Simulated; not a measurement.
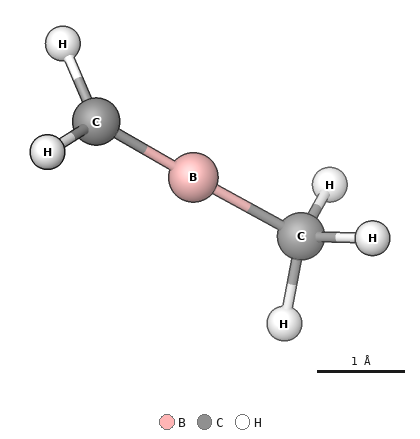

**Figure 1.** The structure (ball-and-stick view, seen at a tilt).

**C$_{2}$H$_{5}$B: single-point calculation**

- system: C$_{2}$H$_{5}$B
- method: RKS BLYP-D4/def2-TZVPP

The geometry comes from this level: PBE0-D4/def2-TZVP.

### Input
```yaml
crystal:
  periodic: [false, false, false]
  atoms:
    - {symbol: B, position_ang: [-0.677362, 0.391544, -0.235090]}
    - {symbol: C, position_ang: [-1.690213, -0.423356, 0.227681]}
    - {symbol: C, position_ang: [0.408771, 1.320457, -0.763851]}
    - {symbol: H, position_ang: [-1.499303, -1.342942, 0.771748]}
    - {symbol: H, position_ang: [-2.739172, -0.190287, 0.073438]}
    - {symbol: H, position_ang: [1.026789, 1.751558, 0.026890]}
    - {symbol: H, position_ang: [1.048695, 0.849557, -1.513394]}
    - {symbol: H, position_ang: [-0.103614, 2.155306, -1.259871]}
basis:
  gaussian: {orbitals: def2-TZVPP}
hamiltonian: {xc: {name: BLYP}, dispersion: d4}
```

Machine: 4 threads of Intel Xeon @ 2.50GHz, 180 GiB of memory available, shared host.

Launched with:
```bash
dft run in.yaml --threads 4 --pin off --events-out ev --progress --plain --max-ram 9574MiB
```

### Log
```
Functional definition: BLYP
  name "BLYP"
  cite "Becke, Phys. Rev. A 38, 3098 (1988) doi:10.1103/PhysRevA.38.3098"
  cite "Lee, Yang & Parr, Phys. Rev. B 37, 785 (1988) doi:10.1103/PhysRevB.37.785"
  parameter beta = 0.0042
  parameter a = 0.04918
  parameter b = 0.132
  parameter c = 0.2533
  parameter d = 0.349
  exchange = b88_x(beta = beta)
  correlation = lyp_c(a = a, b = b, c = c, d = d)
824 factors; their error is unknown
mean field evaluation 1: about -2812.6542 eV, gradient 8.8e1 eV
mean field evaluation 2: about -2789.9769 eV, gradient 1.1e2 eV
mean field evaluation 4: about -2829.1290 eV, gradient 1.9e1 eV
mean field evaluation 8: about -2830.0830 eV, gradient 1.9e-1 eV
mean field evaluation 16: about -2830.0644 eV, gradient 1.0e-4 eV
mean field -2830.06441994 eV, -104.0029491463 hartree, gradient 2.6e-5 eV, S^2 0.000000; 0 other end points of the search recorded, 0 dependent functions left out
reference -2830.06475175 eV, -104.0029613402 hartree; 11, 11 occupied and 152, 152 virtual orbitals, 824 factors
Total energy: -2830.29045997 eV, -104.0112559640 hartree
```

### Results in brief

- outcome: converged
- total energy: −2830.2905 eV
- mean-field energy: −2830.0648 eV
- dispersion energy: −0.2257 eV
- SCF solution under orbital rotations: stable
- wall time: 2 s (CPU time 5.2 s)
- peak memory: 0.52 GiB
